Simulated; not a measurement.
# AlSiH (singlet): one geometry, many settings at distance Si1–Al2 = 1.904 Å

Aim: run AlSiH (singlet) at one geometry under a spread of methods and options, and see what each costs and gives.

Method: the settings change from run to run; program: unnamed code, Gaussian basis.

24 further runs of the same task are left out: 3 for a known fault of the program, 1 for a mislabelled method, 16 that didn't finish, 4 set aside as unsound or not needed.

### Step 1. The geometry

The geometry derives from a PBE0/def2-TZVP stationary point (not a proven minimum). One bond is set to the value named and the two fragments are kept rigid.

3 atoms, charge 0, spin multiplicity 1.

Atoms are counted from 1 here; the program's logs count them from 0.

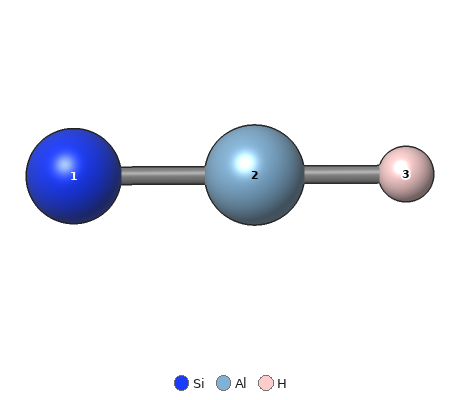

The geometry (silicon blue, aluminium light blue, hydrogen pink); atoms are numbered from 1 in the order of the file.

### Step 2. MP2 on RHF/6-31G*

Input file in.yaml:

```yaml
crystal:
  periodic: [false, false, false]
  atoms:
    - {symbol: Si, position_ang: [0.000000, 0.000000, 1.800935]}
    - {symbol: Al, position_ang: [0.000000, 0.000000, -0.103065]}
    - {symbol: H, position_ang: [0.000000, 0.000000, -1.697871]}
basis:
  gaussian: {orbitals: "6-31G*"}
magnetization: {spin_polarized: false}
correlation: {method: mp2, electrons: all}
```

Command:

```bash
$ dft run in.yaml --threads 1 --pin off --events-out ev --progress --plain --max-ram 2393MiB
```

The program printed:

```text
Functional definition: HF
  name "HF"
  cite "Fock, Z. Phys. 61, 126 (1930) doi:10.1007/BF01340294"
  parent pbe
  exchange = exact_x
  correlation = 0
364 factors; integrals over basis functions are off by at most 7.9e-4 eV
mean field evaluation 1: about -14454.1722 eV, gradient 8.2e0 eV
mean field evaluation 2: about -14454.1795 eV, gradient 8.2e0 eV
mean field evaluation 4: about -14454.6693 eV, gradient 8.8e-1 eV
mean field evaluation 8: about -14454.6827 eV, gradient 1.8e-4 eV
mean field evaluation 16: about -14454.6827 eV, gradient 8.8e-6 eV
mean field evaluation 32: about -14454.6877 eV, gradient 4.9e-1 eV
mean field -14454.68273152 eV, -531.1997926473 hartree, gradient 2.1e-6 eV, S^2 0.000000; 5 other end points of the search recorded, 0 dependent functions left out; unrestricted orbitals would lower it
reference -14454.68273152 eV, -531.1997926473 hartree; 14, 14 occupied and 26, 26 virtual orbitals, 364 factors
second order -3.64303059 eV of doubles, -0.00000000 eV of singles
Total energy: -14458.32576210 eV, -531.3336715520 hartree
```

It took 0.39 s on 1 thread of Arm Neoverse V1, shared host.

### Step 3. MRCISD+Q(4,4)/6-31G

Edit in.yaml of step 2 so:

```diff
@@ -7,4 +7,4 @@
 basis:
-  gaussian: {orbitals: "6-31G*"}
-magnetization: {spin_polarized: false}
-correlation: {method: mp2, electrons: all}
+  gaussian: {orbitals: 6-31G}
+correlation: {method: fic_mrcisd_q, electrons: outside_noble_gas, active_space: {window: {electrons: 4, orbitals: 4}, states: [{multiplicity: 1, weights: [0.5, 0.5, 0.5]}]}}
+accuracy: high
```

Launched as before.

The program printed:

```text
Functional definition: HF
  name "HF"
  cite "Fock, Z. Phys. 61, 126 (1930) doi:10.1007/BF01340294"
  parent pbe
  exchange = exact_x
  correlation = 0
571 factors; integrals over basis functions are off by at most 3.8e-9 eV
mean field evaluation 1: about -14453.0961 eV, gradient 7.8e0 eV
mean field evaluation 2: about -14453.0999 eV, gradient 7.8e0 eV
mean field evaluation 4: about -14453.5528 eV, gradient 9.0e-1 eV
mean field evaluation 8: about -14453.5677 eV, gradient 3.9e-4 eV
mean field evaluation 16: about -14453.5842 eV, gradient 2.8e-3 eV
mean field evaluation 32: about -14451.5486 eV, gradient 3.6e-9 eV
mean field -14453.56772476 eV, -531.1588169048 hartree, gradient 6.6e-8 eV, S^2 0.000000; 5 other end points of the search recorded, 0 dependent functions left out; unrestricted orbitals would lower it
reference -14453.56772476 eV, -531.1588169048 hartree; 14, 14 occupied and 14, 14 virtual orbitals, 571 factors
state -14454.36354598 eV, -531.1880627953 hartree
state -14454.36354598 eV, -531.1880627953 hartree
state -14453.61889095 eV, -531.1606972277 hartree
contracted CI cycle   1: correlation 0.00000000 eV, 0.0000000000 hartree, residual 7.06e0 eV
contracted CI cycle   2: correlation -1.60958781 eV, -0.0591512609 hartree, residual 1.58e0 eV
contracted CI cycle   3: correlation -1.70071839 eV, -0.0625002482 hartree, residual 7.76e-1 eV
contracted CI cycle   4: correlation -1.72027591 eV, -0.0632189738 hartree, residual 3.14e-1 eV
contracted CI cycle   5: correlation -1.72409480 eV, -0.0633593152 hartree, residual 1.42e-1 eV
contracted CI cycle   6: correlation -1.72472866 eV, -0.0633826092 hartree, residual 6.89e-2 eV
contracted CI cycle   7: correlation -1.72486325 eV, -0.0633875555 hartree, residual 3.38e-2 eV
contracted CI cycle   8: correlation -1.72489774 eV, -0.0633888226 hartree, residual 1.52e-2 eV
contracted CI cycle   9: correlation -1.72490522 eV, -0.0633890975 hartree, residual 6.87e-3 eV
contracted CI cycle  10: correlation -1.72490652 eV, -0.0633891456 hartree, residual 3.24e-3 eV
contracted CI cycle  11: correlation -1.72490675 eV, -0.0633891540 hartree, residual 1.34e-3 eV
contracted CI cycle  12: correlation -1.72490680 eV, -0.0633891556 hartree, residual 5.00e-4 eV
contracted CI cycle  13: correlation -1.72490680 eV, -0.0633891559 hartree, residual 2.13e-4 eV
contracted CI cycle  14: correlation -1.72490681 eV, -0.0633891559 hartree, residual 9.12e-5 eV
contracted CI cycle  15: correlation -1.72490681 eV, -0.0633891559 hartree, residual 3.23e-5 eV
contracted CI cycle  16: correlation -1.72490681 eV, -0.0633891559 hartree, residual 1.10e-5 eV
contracted CI cycle  17: correlation -1.72490681 eV, -0.0633891559 hartree, residual 3.47e-6 eV
contracted CI cycle  18: correlation -1.72490681 eV, -0.0633891559 hartree, residual 1.13e-6 eV
contracted CI cycle   1: correlation 0.00000000 eV, 0.0000000000 hartree, residual 7.06e0 eV
contracted CI cycle   2: correlation -1.60958781 eV, -0.0591512609 hartree, residual 1.58e0 eV
contracted CI cycle   3: correlation -1.70071839 eV, -0.0625002482 hartree, residual 7.76e-1 eV
contracted CI cycle   4: correlation -1.72027591 eV, -0.0632189738 hartree, residual 3.14e-1 eV
contracted CI cycle   5: correlation -1.72409480 eV, -0.0633593152 hartree, residual 1.42e-1 eV
contracted CI cycle   6: correlation -1.72472866 eV, -0.0633826092 hartree, residual 6.89e-2 eV
contracted CI cycle   7: correlation -1.72486325 eV, -0.0633875555 hartree, residual 3.38e-2 eV
contracted CI cycle   8: correlation -1.72489774 eV, -0.0633888226 hartree, residual 1.52e-2 eV
contracted CI cycle   9: correlation -1.72490522 eV, -0.0633890975 hartree, residual 6.87e-3 eV
contracted CI cycle  10: correlation -1.72490652 eV, -0.0633891456 hartree, residual 3.24e-3 eV
contracted CI cycle  11: correlation -1.72490675 eV, -0.0633891540 hartree, residual 1.34e-3 eV
contracted CI cycle  12: correlation -1.72490680 eV, -0.0633891556 hartree, residual 5.00e-4 eV
contracted CI cycle  13: correlation -1.72490680 eV, -0.0633891559 hartree, residual 2.13e-4 eV
contracted CI cycle  14: correlation -1.72490681 eV, -0.0633891559 hartree, residual 9.12e-5 eV
contracted CI cycle  15: correlation -1.72490681 eV, -0.0633891559 hartree, residual 3.23e-5 eV
contracted CI cycle  16: correlation -1.72490681 eV, -0.0633891559 hartree, residual 1.10e-5 eV
contracted CI cycle  17: correlation -1.72490681 eV, -0.0633891559 hartree, residual 3.47e-6 eV
contracted CI cycle  18: correlation -1.72490681 eV, -0.0633891559 hartree, residual 1.13e-6 eV
state -14454.36354598 eV, -531.1880627953 hartree; corrected -14456.21973194 eV, -531.2562763711 hartree
state -14454.36354598 eV, -531.1880627953 hartree; corrected -14456.21973194 eV, -531.2562763711 hartree
contracted CI cycle   1: correlation 0.00000000 eV, 0.0000000000 hartree, residual 7.72e0 eV
contracted CI cycle   2: correlation -1.98686575 eV, -0.0730159695 hartree, residual 1.98e0 eV
contracted CI cycle   3: correlation -2.14568494 eV, -0.0788524670 hartree, residual 1.09e0 eV
contracted CI cycle   4: correlation -2.18989980 eV, -0.0804773331 hartree, residual 5.77e-1 eV
contracted CI cycle   5: correlation -2.20959935 eV, -0.0812012784 hartree, residual 4.70e-1 eV
contracted CI cycle   6: correlation -2.22129926 eV, -0.0816312422 hartree, residual 3.61e-1 eV
contracted CI cycle   7: correlation -2.22590208 eV, -0.0818003926 hartree, residual 2.05e-1 eV
contracted CI cycle   8: correlation -2.22706893 eV, -0.0818432736 hartree, residual 9.15e-2 eV
contracted CI cycle   9: correlation -2.22732597 eV, -0.0818527195 hartree, residual 3.78e-2 eV
contracted CI cycle  10: correlation -2.22736759 eV, -0.0818542493 hartree, residual 1.83e-2 eV
contracted CI cycle  11: correlation -2.22737636 eV, -0.0818545713 hartree, residual 8.92e-3 eV
contracted CI cycle  12: correlation -2.22737827 eV, -0.0818546415 hartree, residual 4.00e-3 eV
contracted CI cycle  13: correlation -2.22737871 eV, -0.0818546578 hartree, residual 1.67e-3 eV
contracted CI cycle  14: correlation -2.22737878 eV, -0.0818546605 hartree, residual 6.68e-4 eV
contracted CI cycle  15: correlation -2.22737879 eV, -0.0818546609 hartree, residual 2.36e-4 eV
contracted CI cycle  16: correlation -2.22737880 eV, -0.0818546609 hartree, residual 9.54e-5 eV
contracted CI cycle  17: correlation -2.22737880 eV, -0.0818546610 hartree, residual 4.50e-5 eV
contracted CI cycle  18: correlation -2.22737880 eV, -0.0818546610 hartree, residual 2.31e-5 eV
contracted CI cycle  19: correlation -2.22737880 eV, -0.0818546610 hartree, residual 1.57e-5 eV
contracted CI cycle  20: correlation -2.22737880 eV, -0.0818546610 hartree, residual 1.10e-5 eV
contracted CI cycle  21: correlation -2.22737880 eV, -0.0818546610 hartree, residual 4.74e-6 eV
contracted CI cycle  22: correlation -2.22737880 eV, -0.0818546610 hartree, residual 1.84e-6 eV
contracted CI cycle  23: correlation -2.22737880 eV, -0.0818546610 hartree, residual 7.65e-7 eV
contracted CI cycle  24: correlation -2.22737880 eV, -0.0818546610 hartree, residual 3.09e-7 eV
state -14453.61889095 eV, -531.1606972277 hartree; corrected -14456.15976830 eV, -531.2540727481 hartree
state -14454.22939228 eV, -531.1831327377 hartree
state -14454.09690238 eV, -531.1782638238 hartree
state -14453.77706975 eV, -531.1665101915 hartree
contracted CI cycle   1: correlation 0.00000000 eV, 0.0000000000 hartree, residual 7.81e0 eV
contracted CI cycle   2: correlation -1.71477730 eV, -0.0630169033 hartree, residual 1.79e0 eV
contracted CI cycle   3: correlation -1.83065980 eV, -0.0672755067 hartree, residual 6.40e-1 eV
contracted CI cycle   4: correlation -1.84642500 eV, -0.0678548672 hartree, residual 2.39e-1 eV
contracted CI cycle   5: correlation -1.84875278 eV, -0.0679404117 hartree, residual 9.48e-2 eV
contracted CI cycle   6: correlation -1.84907909 eV, -0.0679524032 hartree, residual 3.20e-2 eV
contracted CI cycle   7: correlation -1.84911942 eV, -0.0679538854 hartree, residual 1.15e-2 eV
contracted CI cycle   8: correlation -1.84912469 eV, -0.0679540789 hartree, residual 4.40e-3 eV
contracted CI cycle   9: correlation -1.84912547 eV, -0.0679541078 hartree, residual 2.08e-3 eV
contracted CI cycle  10: correlation -1.84912567 eV, -0.0679541149 hartree, residual 1.06e-3 eV
contracted CI cycle  11: correlation -1.84912572 eV, -0.0679541169 hartree, residual 5.12e-4 eV
contracted CI cycle  12: correlation -1.84912573 eV, -0.0679541173 hartree, residual 2.21e-4 eV
contracted CI cycle  13: correlation -1.84912573 eV, -0.0679541173 hartree, residual 8.42e-5 eV
contracted CI cycle  14: correlation -1.84912573 eV, -0.0679541173 hartree, residual 3.15e-5 eV
contracted CI cycle  15: correlation -1.84912573 eV, -0.0679541173 hartree, residual 1.01e-5 eV
contracted CI cycle  16: correlation -1.84912573 eV, -0.0679541173 hartree, residual 3.63e-6 eV
state -14454.22939228 eV, -531.1831327377 hartree; corrected -14456.21107270 eV, -531.2559581499 hartree
contracted CI cycle   1: correlation 0.00000000 eV, 0.0000000000 hartree, residual 7.98e0 eV
contracted CI cycle   2: correlation -1.83581912 eV, -0.0674651085 hartree, residual 1.77e0 eV
contracted CI cycle   3: correlation -1.95406564 eV, -0.0718105878 hartree, residual 5.57e-1 eV
contracted CI cycle   4: correlation -1.96609309 eV, -0.0722525883 hartree, residual 1.96e-1 eV
contracted CI cycle   5: correlation -1.96773826 eV, -0.0723130474 hartree, residual 8.13e-2 eV
contracted CI cycle   6: correlation -1.96799691 eV, -0.0723225524 hartree, residual 2.94e-2 eV
contracted CI cycle   7: correlation -1.96803004 eV, -0.0723237699 hartree, residual 1.08e-2 eV
contracted CI cycle   8: correlation -1.96803384 eV, -0.0723239098 hartree, residual 3.40e-3 eV
contracted CI cycle   9: correlation -1.96803421 eV, -0.0723239234 hartree, residual 1.18e-3 eV
contracted CI cycle  10: correlation -1.96803426 eV, -0.0723239251 hartree, residual 4.18e-4 eV
contracted CI cycle  11: correlation -1.96803427 eV, -0.0723239254 hartree, residual 1.53e-4 eV
contracted CI cycle  12: correlation -1.96803427 eV, -0.0723239254 hartree, residual 5.82e-5 eV
contracted CI cycle  13: correlation -1.96803427 eV, -0.0723239254 hartree, residual 2.09e-5 eV
contracted CI cycle  14: correlation -1.96803427 eV, -0.0723239254 hartree, residual 7.32e-6 eV
contracted CI cycle  15: correlation -1.96803427 eV, -0.0723239254 hartree, residual 2.49e-6 eV
contracted CI cycle  16: correlation -1.96803427 eV, -0.0723239254 hartree, residual 8.89e-7 eV
state -14454.09690238 eV, -531.1782638238 hartree; corrected -14456.22137723 eV, -531.2563368343 hartree
contracted CI cycle   1: correlation 0.00000000 eV, 0.0000000000 hartree, residual 8.10e0 eV
contracted CI cycle   2: correlation -1.90752726 eV, -0.0701003338 hartree, residual 1.93e0 eV
contracted CI cycle   3: correlation -2.05684522 eV, -0.0755876676 hartree, residual 7.97e-1 eV
contracted CI cycle   4: correlation -2.08422643 eV, -0.0765939086 hartree, residual 3.67e-1 eV
contracted CI cycle   5: correlation -2.09068995 eV, -0.0768314384 hartree, residual 1.76e-1 eV
contracted CI cycle   6: correlation -2.09211983 eV, -0.0768839856 hartree, residual 9.07e-2 eV
contracted CI cycle   7: correlation -2.09250352 eV, -0.0768980860 hartree, residual 4.57e-2 eV
contracted CI cycle   8: correlation -2.09258629 eV, -0.0769011278 hartree, residual 1.92e-2 eV
contracted CI cycle   9: correlation -2.09260087 eV, -0.0769016634 hartree, residual 8.81e-3 eV
contracted CI cycle  10: correlation -2.09260377 eV, -0.0769017702 hartree, residual 3.49e-3 eV
contracted CI cycle  11: correlation -2.09260424 eV, -0.0769017875 hartree, residual 1.29e-3 eV
contracted CI cycle  12: correlation -2.09260430 eV, -0.0769017895 hartree, residual 4.42e-4 eV
contracted CI cycle  13: correlation -2.09260430 eV, -0.0769017898 hartree, residual 1.44e-4 eV
contracted CI cycle  14: correlation -2.09260431 eV, -0.0769017898 hartree, residual 5.04e-5 eV
contracted CI cycle  15: correlation -2.09260431 eV, -0.0769017898 hartree, residual 1.76e-5 eV
contracted CI cycle  16: correlation -2.09260431 eV, -0.0769017898 hartree, residual 6.58e-6 eV
contracted CI cycle  17: correlation -2.09260431 eV, -0.0769017898 hartree, residual 2.23e-6 eV
state -14453.77706975 eV, -531.1665101915 hartree; corrected -14456.06328511 eV, -531.2505270561 hartree
state -14454.36354598 eV, -531.1880627953 hartree; corrected -14456.21973194 eV, -531.2562763711 hartree
state -14454.36354598 eV, -531.1880627953 hartree; corrected -14456.21973194 eV, -531.2562763711 hartree
state -14453.61889095 eV, -531.1606972277 hartree; corrected -14456.15976830 eV, -531.2540727481 hartree
2 active orbitals were swapped for others, from the solution at -14454.03445078 eV, -531.1759687696 hartree to that at -14454.11532123 eV, -531.1789407041 hartree; typed "places" are swapped only where nearly empty or full, and so, without "given_window_search", are "orbital_numbers", "shells" and a window whose orbitals a file names under [Active]
Total energy: -14456.19974406 eV, -531.2555418301 hartree
```

Run time: 2.6 s. Hardware: 1 thread of Arm Neoverse V1, shared host.

From the report: 10 determinants; active occupations (of the averaged states) 1.97, 1.00, 1.00, 0.03.

(Part 1 of 2 ends here.)
